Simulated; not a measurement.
# Spin-resolved density of states of CoCu₂SiS₄

CoCu₂SiS₄ (space group I4̄2m, No. 121), a = 5.264 Å and c = 10.316 Å. Calculated with the LDA functional (a plane-wave cutoff of 420 eV and 8 × 8 × 8 k-points); the density of states was taken on 10 × 10 × 10 k-points. Moments: Co 2.1 μB, on a single atom of the cell. Other orders can lie lower.

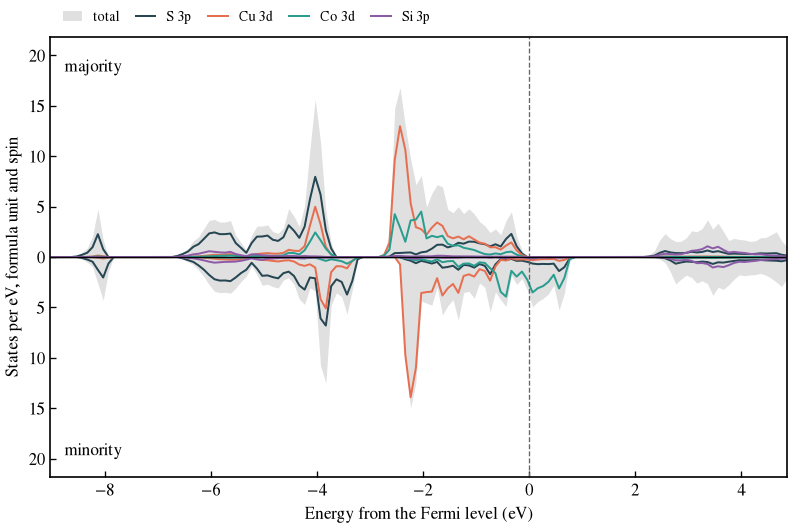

The net spin moment, the surplus of filled majority states, is 3.00 μB per formula unit. At the Fermi level the two spins have 0.0091 (majority) and 4.1 (minority) states per eV and formula unit. Minority states prevail there. Averaged over filled and empty states, the Cu 3d states of the two spins are centred at −2.44 and −2.32 eV, an exchange splitting of 0.12 eV. Counted by oxidation states the compound could be an insulator: the functional, the spins all set parallel and the symmetry of the cell can each close such a gap in a calculation.

The run (SCF, states at listed k-points, bands and DOS, LDA, spin-polarised, CoCu2SiS4, 8 atoms, k-mesh 8×8×8, cutoff 420 eV, dense mesh 10×10×10) took 89 s on 4 threads of Intel Xeon Platinum 8259CL at 2.50GHz (Skylake/Cascade Lake), shared host.
